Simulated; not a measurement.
## Mg_i (6-fold void) (0) in a 54-atom cell of MgS (F-43m)

Aim: the structure, spin and electronic states of Mg_i (6-fold void) in MgS (F-43m) with charge 0. The model is a cell of 54 host atoms with 1 Mg put in.

Main program and level: unnamed code; plane-wave PAW DFT, r2SCAN; relaxation and single points of a defect supercell.

## (1) The structure

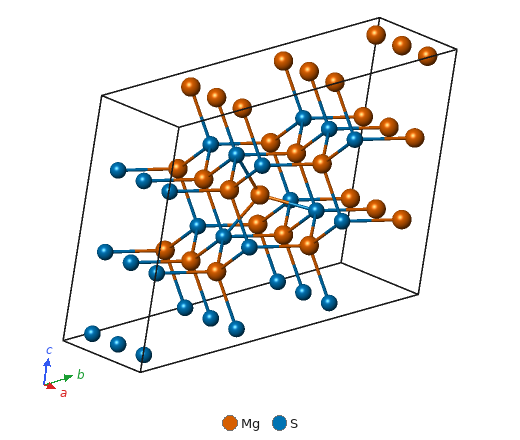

The cell as given, slightly off an axis (magnesium orange, sulfur blue). Bonds to atoms that aren't drawn are left out.

The cell holds 55 atoms: 28 Mg and 27 S. Its edges and angles: a = 12.014 Å, b = 12.014 Å, c = 12.014 Å, α = 60.0°, β = 60.0°, γ = 60.0°. It derives from MgS (space group F-43m). Nearest the centre at fractional (0.708, 0.208, 0.208): Mg55 at 0.00 Å, S38 at 2.35 Å, Mg39 at 2.35 Å, Mg43 at 2.35 Å, S44 at 2.35 Å, S40 at 2.35 Å, Mg45 at 2.35 Å, S26 at 3.68 Å.

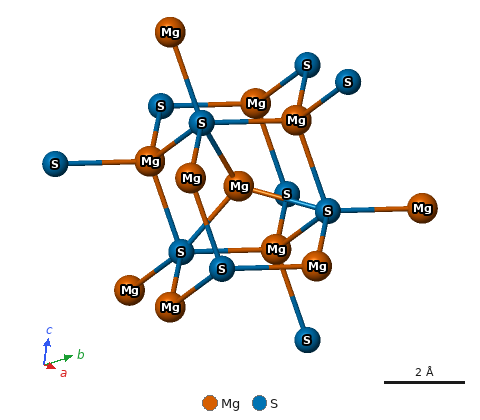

The atoms within 5 Å of the centre.

Structure file:

```xyz
55
Lattice="0.0000 8.4952 8.4952 8.4952 0.0000 8.4952 8.4952 8.4952 0.0000" Properties=species:S:1:pos:R:3 pbc="T T T"
Mg    0.0000    0.0000    0.0000
S     1.4159    1.4159    1.4159
Mg    2.8317    2.8317    0.0000
S     4.2476    4.2476    1.4159
Mg    5.6634    5.6634    0.0000
S     7.0793    7.0793    1.4159
Mg    2.8317    0.0000    2.8317
S     4.2476    1.4159    4.2476
Mg    5.6634    2.8317    2.8317
S     7.0793    4.2476    4.2476
Mg    8.4952    5.6634    2.8317
S     9.9110    7.0793    4.2476
Mg    5.6634    0.0000    5.6634
S     7.0793    1.4159    7.0793
Mg    8.4952    2.8317    5.6634
S     9.9110    4.2476    7.0793
Mg   11.3269    5.6634    5.6634
S    12.7427    7.0793    7.0793
Mg    0.0000    2.8317    2.8317
S     1.4159    4.2476    4.2476
Mg    2.8317    5.6634    2.8317
S     4.2476    7.0793    4.2476
Mg    5.6634    8.4952    2.8317
S     7.0793    9.9110    4.2476
Mg    2.8317    2.8317    5.6634
S     4.2476    4.2476    7.0793
Mg    5.6634    5.6634    5.6634
S     7.0793    7.0793    7.0793
Mg    8.4952    8.4952    5.6634
S     9.9110    9.9110    7.0793
Mg    5.6634    2.8317    8.4952
S     7.0793    4.2476    9.9110
Mg    8.4952    5.6634    8.4952
S     9.9110    7.0793    9.9110
Mg   11.3269    8.4952    8.4952
S    12.7427    9.9110    9.9110
Mg    0.0000    5.6634    5.6634
S     1.4159    7.0793    7.0793
Mg    2.8317    8.4952    5.6634
S     4.2476    9.9110    7.0793
Mg    5.6634   11.3269    5.6634
S     7.0793   12.7427    7.0793
Mg    2.8317    5.6634    8.4952
S     4.2476    7.0793    9.9110
Mg    5.6634    8.4952    8.4952
S     7.0793    9.9110    9.9110
Mg    8.4952   11.3269    8.4952
S     9.9110   12.7427    9.9110
Mg    5.6634    5.6634   11.3269
S     7.0793    7.0793   12.7427
Mg    8.4952    8.4952   11.3269
S     9.9110    9.9110   12.7427
Mg   11.3269   11.3269   11.3269
S    12.7427   12.7427   12.7427
Mg    3.5396    7.7872    7.7872
```

Screening for the image-charge correction: ε∞ = 4.14, ε0 = 6.73, computed on the host (DFPT, PBEsol, on the r2SCAN cell), and a cell off the functional's own equilibrium shifts the ionic part.

The cell's shortest repeat is 12.0 Å.

## (2) Relaxing the atoms, r2SCAN

Random displacements of about 0.05 Å break the site symmetry at the start, so that the relaxation can reach a distorted minimum if there is one. Forces are taken at one point at (¼, ¼, ¼).

The input, q0.relax/input.yaml:

```yaml
crystal:
  lattice:
    - [0.0, 2.83172021, 2.83172021]
    - [2.83172021, 0.0, 2.83172021]
    - [2.83172021, 2.83172021, 0.0]
  atoms:
    - { symbol: Mg, position: [0.0, 0.0, 0.0] }
    - { symbol: S, position: [0.25, 0.25, 0.25] }
  supercell: [3, 3, 3]
  defects:
    - { interstitial: { symbol: Mg, position: [0.708333, 0.208333, 0.208333] } }
basis:
  ecutwfc: 500
  xc_grid: 2
hamiltonian:
  xc: r2scan
  pseudopotentials: { kind: paw, paw: { folder: soft_1 } }
kpoints:
  mp_grid: { grid: [1, 1, 1], shift: [0.25, 0.25, 0.25] }
scf:
  occupations: { method: fixed }
  max_iter: 100
output:
  forces: true
  charged_corrections: { epsilon: 4.14, static_epsilon: 6.73 }
relax:
  f_tol: 0.02
  max_steps: 80
  random_displacement: { amplitude: 0.05, seed: 7563 }
checkpoint:
  write: "../q0.relax.run"
  compress: false
  write_wavefunctions: true
  write_every: 100000
```

Launch:

```sh
$ dft run input.yaml --threads 4 --pin off --max-ram 15073MiB --backend cpu --events-out ev --progress --plain --runs-dir out
```

Numbers of over 12 decimals in the logs are rounded to 6 here.

What it wrote:

```text
[... repeated set-up lines and file paths are left out, and long positions are rounded to six places ...]
Engine: dft, aarch64-unknown-linux-gnu
Pseudopotentials: kind: paw
Pseudopotential: Mg, paw, valence charge 10, recommended cutoff 500 eV (meta_gga), soft_1/Mg.paw
Pseudopotential: S, paw, valence charge 6, recommended cutoff 500 eV (meta_gga), soft_1/S.paw
Functional definition: r2SCAN
  parameter k0 = 0.174
  parameter k1 = 0.065
  parameter a1 = 4.9479
  exchange = r2scan_x(k0 = k0, k1 = k1, a1 = a1)
  correlation = r2scan_c
Crystal: 55 atoms, lattice volume = 1226.153 Å³
Basis set: ecut = 500 eV, 30923 PW (Γ), exchange–correlation on 180×180×180 points (8 copies of the dense FFT grid, shifted against one another)
Bands: 276, of which v1, the nominal top of the filled ones, is band 221 counted from 1 (220 counted from 0)
Symmetry: 1 space group operations
k-points: 1
Non-local potential: Mg, projectors of the file, l = 0: 3, l = 1: 2, l = 2: 1
Non-local potential: S, projectors of the file, l = 0: 2, l = 1: 2, l = 2: 1
PAW form: soft (Blöchl's): semilocal exchange-correlation on the pseudo side does not see the compensation charge
PAW frozen core: Mg, regenerated for the run's functional (the file was generated under x = pbe(κ = 0.804, μ = 0.219515), c = pbe(β = 0.066725))
PAW frozen core: S, regenerated for the run's functional (the file was generated under x = pbe(κ = 0.804, μ = 0.219515), c = pbe(β = 0.066725))
PAW one-centre angular grid: Mg, 302 points (default); XC on 224 Gauss nodes
PAW one-centre angular grid: S, 302 points (default); XC on 160 Gauss nodes
Initial density: superposition of atomic densities (chi_scale 0.1, normalization cell, long waves kept (reshape's long-wave potential 0.17 eV rms))
Initial wavefunctions: pseudopotential atomic-orbital guess
Functional: x = r2scan, c = r2scan; τ floored in thin density (d = 2e-4 eV/Å³)
SCF iter   1: F=—  HF=-78476.101568 eV  |F-HF|=—  |Δ(HF+E_count)|=         —  Δρ=4.10e-2  dr2=2.29e1  dr2_τ=4.36e-1  ethr=3.10e-3  ⟨swp⟩=6.0  Hψ=912  notcnv=0  defer=52
preconditioner: auto → Resta (q_TF=auto, 2.302 Å⁻¹)  ε∞=3.1  [insulator: Δε(μ)=1.281 eV  Ē_g=10.639 eV  n_scr=258 (ndim 8)  ℏωp=15.6 eV  f_vac=0.000  ε∞_Penn≈3.1]
SCF iter   2: F=—  HF=-78475.239659 eV  |F-HF|=—  |Δ(HF+E_count)|=   8.62e-1  Δρ=2.07e-2  dr2=5.62e0  dr2_τ=1.03e-1  ethr=3.10e-3  ⟨swp⟩=3.0  Hψ=494  notcnv=0  defer=51
SCF iter   3: F=—  HF=-78476.972734 eV  |F-HF|=—  |Δ(HF+E_count)|=    1.73e0  Δρ=4.80e-3  dr2=3.51e-1  dr2_τ=7.32e-3  ethr=1.27e-3  ⟨swp⟩=3.0  Hψ=383  notcnv=0  defer=53
SCF iter   4: F=—  HF=-78477.104719 eV  |F-HF|=—  |Δ(HF+E_count)|=   1.32e-1  Δρ=9.27e-4  dr2=1.16e-2  dr2_τ=6.26e-4  ethr=7.93e-5  ⟨swp⟩=3.0  Hψ=338  notcnv=0  defer=53
SCF iter   5: F=—  HF=-78477.108260 eV  |F-HF|=—  |Δ(HF+E_count)|=   3.54e-3  Δρ=3.68e-4  dr2=1.97e-3  dr2_τ=5.22e-5  ethr=2.62e-6  ⟨swp⟩=2.0  Hψ=430  notcnv=0  defer=53
SCF iter   6: F=—  HF=-78477.108728 eV  |F-HF|=—  |Δ(HF+E_count)|=   4.68e-4  Δρ=9.60e-5  dr2=1.51e-4  dr2_τ=5.70e-6  ethr=4.46e-7  ⟨swp⟩=2.0  Hψ=488  notcnv=0  defer=53
SCF iter   7: F=—  HF=-78477.108772 eV  |F-HF|=—  |Δ(HF+E_count)|=   4.38e-5  Δρ=3.24e-5  dr2=5.18e-5  dr2_τ=1.11e-6  ethr=3.42e-8  ⟨swp⟩=3.0  Hψ=429  notcnv=0  defer=53
SCF iter   8: F=-78477.108766 eV  HF=-78477.108766 eV  |F-HF|=4.26e-7  |Δ(HF+E_count)|=   5.51e-6  Δρ=8.94e-6  dr2=1.05e-6  dr2_τ=3.01e-8  ethr=2.26e-9  ⟨swp⟩=3.0  Hψ=968  notcnv=0
SCF 1 converged in 8 iterations: F = -78477.108766 eV  dr2 = 1.05e-6
  greatest PAW one-centre occupation: 1.000 electrons in one spin orbital (limit 2), on the Mg atom at site 54 (counted from 0), in its partial waves of l = 0
relax step   1: F+E_penalty+E_count = -78477.10876645 eV  Δ(F+E_penalty+E_count) = +0.000e0 eV  max|allowed force component| = 3.438e0 eV/Å  Δτ_max = 0.0000 Å  (8 SCF iters, dr2 threshold 1.00e-5 eV, accepted)
[... the SCF cycles and remarks between the steps are left out from here to the last step ...]
relax step   2: F+E_penalty+E_count = -78478.95790827 eV  Δ(F+E_penalty+E_count) = -1.849e0 eV  max|allowed force component| = 1.642e0 eV/Å  Δτ_max = 0.1734 Å  (6 SCF iters, dr2 threshold 1.00e-4 eV, accepted)
relax step   3: F+E_penalty+E_count = -78479.57372441 eV  Δ(F+E_penalty+E_count) = -6.158e-1 eV  max|allowed force component| = 3.452e-1 eV/Å  Δτ_max = 0.1974 Å  (6 SCF iters, dr2 threshold 1.00e-4 eV, accepted)
relax step   4: F+E_penalty+E_count = -78479.69720305 eV  Δ(F+E_penalty+E_count) = -1.235e-1 eV  max|allowed force component| = 1.943e-1 eV/Å  Δτ_max = 0.1965 Å  (5 SCF iters, dr2 threshold 7.45e-6 eV, accepted)
relax step   5: F+E_penalty+E_count = -78479.73421008 eV  Δ(F+E_penalty+E_count) = -3.701e-2 eV  max|allowed force component| = 2.880e-1 eV/Å  Δτ_max = 0.2000 Å  (6 SCF iters, dr2 threshold 2.36e-6 eV, accepted)
relax step   6: F+E_penalty+E_count = -78479.79212526 eV  Δ(F+E_penalty+E_count) = -5.792e-2 eV  max|allowed force component| = 2.917e-1 eV/Å  Δτ_max = 0.1981 Å  (6 SCF iters, dr2 threshold 2.63e-5 eV, accepted)
relax step   7: F+E_penalty+E_count = -78479.86495551 eV  Δ(F+E_penalty+E_count) = -7.283e-2 eV  max|allowed force component| = 1.913e-1 eV/Å  Δτ_max = 0.1969 Å  (5 SCF iters, dr2 threshold 8.51e-5 eV, accepted)
relax step   8: F+E_penalty+E_count = -78479.93783675 eV  Δ(F+E_penalty+E_count) = -7.288e-2 eV  max|allowed force component| = 1.227e-1 eV/Å  Δτ_max = 0.1955 Å  (5 SCF iters, dr2 threshold 1.57e-5 eV, accepted)
relax step   9: F+E_penalty+E_count = -78479.97229647 eV  Δ(F+E_penalty+E_count) = -3.446e-2 eV  max|allowed force component| = 1.276e-1 eV/Å  Δτ_max = 0.1951 Å  (6 SCF iters, dr2 threshold 6.20e-6 eV, accepted)
relax step  10: F+E_penalty+E_count = -78479.98440932 eV  Δ(F+E_penalty+E_count) = -1.211e-2 eV  max|allowed force component| = 7.607e-2 eV/Å  Δτ_max = 0.0567 Å  (5 SCF iters, dr2 threshold 6.70e-6 eV, accepted)
relax step  11: F+E_penalty+E_count = -78479.99113688 eV  Δ(F+E_penalty+E_count) = -6.728e-3 eV  max|allowed force component| = 5.533e-2 eV/Å  Δτ_max = 0.0432 Å  (5 SCF iters, dr2 threshold 2.06e-6 eV, accepted)
relax step  12: F+E_penalty+E_count = -78479.99371049 eV  Δ(F+E_penalty+E_count) = -2.574e-3 eV  max|allowed force component| = 1.172e-2 eV/Å  Δτ_max = 0.0153 Å  (5 SCF iters, dr2 threshold 1.09e-6 eV, accepted)
iter 1 solved again at ethr=3.76e-11 eV; its pass at ethr=3.10e-3 eV (dr2=1.66e-7 eV) is discarded
SCF iter   1: F=—  HF=-78479.993710 eV  |F-HF|=—  |Δ(HF+E_count)|=         —  Δρ=2.97e-6  dr2=1.66e-7  dr2_τ=8.70e-9  ethr=3.76e-11  ⟨swp⟩=1.0  Hψ=673  notcnv=0  defer=51
SCF iter   2: F=-78479.993711 eV  HF=-78479.993710 eV  |F-HF|=3.69e-8  |Δ(HF+E_count)|=   5.47e-8  Δρ=1.81e-6  dr2=5.83e-8  dr2_τ=9.73e-10  ethr=2.26e-11  ⟨swp⟩=2.0  Hψ=807  notcnv=0
SCF 13 converged in 2 iterations: F = -78479.993711 eV  dr2 = 5.83e-8
relax step  13: F+E_penalty+E_count = -78479.99371053 eV  Δ(F+E_penalty+E_count) = -3.795e-8 eV  max|allowed force component| = 1.171e-2 eV/Å  Δτ_max = 0.0000 Å  (2 SCF iters, accepted)
NSCF: frozen V_eff on 1 k-points
the band table was solved once a step of the walk had ended and its energy, with any forces and stress, was formed, with the checks that follow a solve (1335 applications of the Hamiltonian). They found nothing against the state; [...]
iter 1 solved again at ethr=1.32e-11 eV; its pass at ethr=3.10e-3 eV (dr2=5.82e-8 eV) is discarded
SCF iter   1: F=—  HF=-78479.993710 eV  |F-HF|=—  |Δ(HF+E_count)|=         —  Δρ=1.81e-6  dr2=5.82e-8  dr2_τ=9.75e-10  ethr=1.32e-11  ⟨swp⟩=1.0  Hψ=768  notcnv=0
SCF iter   2: F=-78479.993711 eV  HF=-78479.993711 eV  |F-HF|=1.71e-8  |Δ(HF+E_count)|=   2.72e-8  Δρ=1.18e-6  dr2=2.60e-8  dr2_τ=3.40e-10  ethr=1.32e-11  ⟨swp⟩=3.0  Hψ=610  notcnv=0
SCF 14 converged in 2 iterations: F = -78479.993711 eV  dr2 = 2.60e-8
NSCF: frozen V_eff on 1 k-points
the band table was solved once a step of the walk had ended and its energy, with any forces and stress, was formed, with the checks that follow a solve (915 applications of the Hamiltonian). They found nothing against the state; [...]
SCF converged after 2 iterations
Free energy (F): -78479.993711 eV
Harris-Foulkes:  -78479.993711 eV  (|F-HF|=1.71e-8)
Internal energy: -78479.993711 eV  (E = F + TS)
E sigma→0 (E₀):  -78479.993711 eV
Fermi energy:    6.412859 eV
--- Per-component energies (eV) ---
  E_band       = -10779.236547
  E_kinetic    = 4853.455161
  E_local      = -55500.996635  (includes V_loc(G=0)·N_el)
  E_nonlocal   = 6387.966398
  E_hartree    = 19342.072394
  E_xc         = -3000.961829
  E_vxc        = -3457.866200  (∫ρ·V_xc dr)
  E_paw        = -25196.944972  (= ΣΔE_a)
  E_vpaw       = -1926.367815  (= ΣTr[D̂ρ^β])
  E_aug_tail   = -0.000575  (compensation charges beyond the density's cutoff)
  E_vtau       = 180.427141  (kinetic-family band-sum trace: ∫τ·v_τ [+ j·A + Jᵃ·Aᵃ] dr)
  E_ewald      = -25360.886126
  E_core_change = -3.697527  (= ΣΔE_core)
  E_smearing   = -0.000000  (= −TS)
  E_closure    = -0.000000  (closes the sum)
  Σ components = -78479.993711   (vs F -78479.993711, Δ=0.00e0)
--- Forces (eV/Å), atoms counted from 1 ---
  atom   1  Mg     0.00574321    -0.00940844    -0.00957837
  atom   2  S     -0.00756370     0.00971366     0.00846816
  [... 19 atoms left out ...]
  atom  22  S     -0.00118213    -0.00199660    -0.00789678
  [... 3 atoms left out ...]
  atom  26  S     -0.00121850    -0.00763342    -0.00220878
  [... 11 atoms left out ...]
  atom  38  S     -0.00718997     0.00173016     0.00069863
  atom  39  Mg    -0.00144424    -0.00249853    -0.00175887
  atom  40  S      0.00001113     0.00250774     0.00653042
  [... 2 atoms left out ...]
  atom  43  Mg    -0.00023181    -0.00057834    -0.00134192
  atom  44  S      0.00017237     0.00566586     0.00335295
  atom  45  Mg     0.00692843     0.00503493     0.00384564
  [... 9 atoms left out ...]
  atom  55  Mg    -0.00189047    -0.00221056    -0.00090204
  max |Σ_I F_I| component: 4.06e-3 eV/Å
--- Band table (eV) ---
  k-point 0: bands = ["-74.0717", "-73.8159", "-73.7641", "-73.7272", [... 268 left out ...] "11.1818", "11.2918", "11.3006", "11.3252"]
--- Relaxed structure (13 steps of the walk, 13 accepted, 0 SCFs on fresh bases) ---
  F+E_penalty+E_count = -78479.99371053 eV   max|allowed force component| = 1.171e-2 eV/Å
  atoms:
    - { symbol: Mg, position: [0.007528, -0.010467, -0.011116] }
    - { symbol: S, position: [0.060487, 0.091295, 0.090689] }
    [... 19 atoms left out ...]
    - { symbol: S, position: [0.404824, 0.075584, 0.426905] }
    [... 3 atoms left out ...]
    - { symbol: S, position: [0.404884, 0.427557, 0.074867] }
    [... 11 atoms left out ...]
    - { symbol: S, position: [0.760320, 0.075304, 0.074594] }
    - { symbol: Mg, position: [0.647451, 0.001743, 0.342428] }
    - { symbol: S, position: [0.760887, 0.071674, 0.424533] }
    [... 2 atoms left out ...]
    - { symbol: Mg, position: [0.647512, 0.343042, 0.001006] }
    - { symbol: S, position: [0.760888, 0.425140, 0.071039] }
    - { symbol: Mg, position: [0.643745, 0.341716, 0.341024] }
    [... 9 atoms left out ...]
    - { symbol: Mg, position: [0.796046, 0.179765, 0.179160] }
```

Elapsed: 5.4 min, on 4 threads of Arm Neoverse V1, shared host; peak memory 2.9 GiB; 21 min of CPU time.

Step by step:

| step | energy less that of the first step (eV) | largest force component (eV/Å) |
| --- | --- | --- |
| 1 | 0.0000 | 3.4380 |
| 2 | -1.8491 | 1.6418 |
| 3 | -2.4650 | 0.3452 |
| 4 | -2.5884 | 0.1943 |
| 5 | -2.6254 | 0.2880 |
| 6 | -2.6834 | 0.2917 |
| 7 | -2.7562 | 0.1913 |
| 8 | -2.8291 | 0.1227 |
| 9 | -2.8635 | 0.1276 |
| 10 | -2.8756 | 0.0761 |
| 11 | -2.8824 | 0.0553 |
| 12 | -2.8849 | 0.0117 |
| 13 | -2.8849 | 0.0117 |

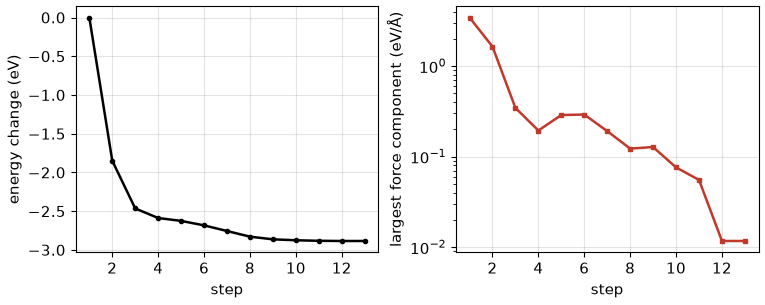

Energy and largest force along the relaxation.

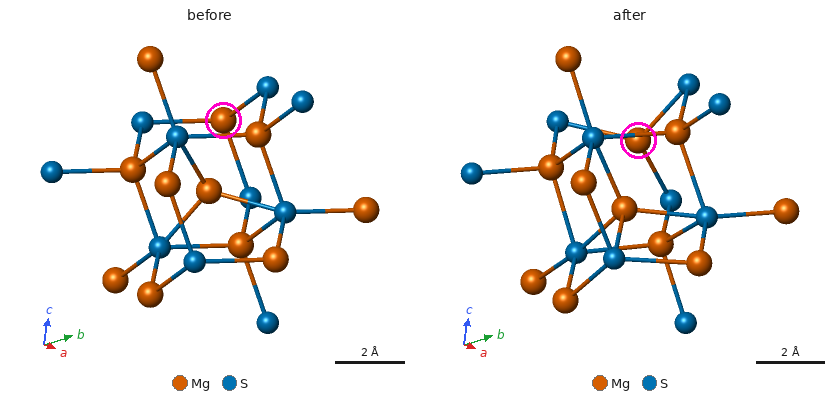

Before and after: the atoms that start within 5 Å of the centre. Mg27, which moves most, is ringed if it is among them.

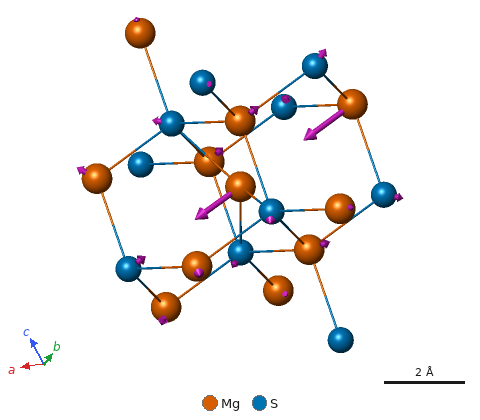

Displacements in the relaxation from the typed sites near the centre, exaggerated, the mean shift taken out; the longest in the cell stands for 0.94 Å.

The atoms that moved most (Å, from the sites as typed, ahead of the random displacement, the mean shift of all atoms taken out):

| atom | dx | dy | dz | length |
| --- | --- | --- | --- | --- |
| Mg27 | -0.546 | 0.544 | 0.545 | 0.944 |
| Mg55 | -0.489 | 0.503 | 0.503 | 0.863 |
| Mg45 | 0.138 | -0.123 | -0.123 | 0.222 |
| S2 | 0.132 | -0.126 | -0.126 | 0.221 |
| Mg3 | 0.023 | 0.191 | -0.029 | 0.195 |
| Mg7 | 0.023 | -0.029 | 0.191 | 0.194 |
| Mg39 | 0.094 | -0.080 | -0.148 | 0.192 |
| Mg43 | 0.092 | -0.148 | -0.080 | 0.192 |

The largest force component ends at 0.0117 eV/Å, within the tolerance of 0.02 eV/Å. The energy fell by 2.88 eV, counted from the randomly displaced start.

Neighbours of Mg55 at the end:

| atom | distance (Å) |
| --- | --- |
| S38 | 2.448 |
| S40 | 2.456 |
| S44 | 2.456 |
| S2 | 2.594 |
| Mg45 | 2.753 |
| Mg39 | 2.780 |
| Mg43 | 2.781 |
| Mg7 | 3.238 |
| Mg3 | 3.238 |
| Mg1 | 3.243 |

(Part 1 of 2 ends here.)

[Logs are printed without paths, hosts, clocks, repeated set-up lines and the standing remarks that a program may print on its own settings, such as how far it seeks lower states.]

[Hosts, paths, dates, database ids (printed as entryN), source tags and the programs' standing remarks are cut or masked in the printed files.]

[A defect's name tells the site on which it was built; relaxed atoms can leave that site.]

[For some hosts the program warned that the k-mesh of the response run may be too coarse for force constants and the static dielectric constant; such warnings are not shown here.]
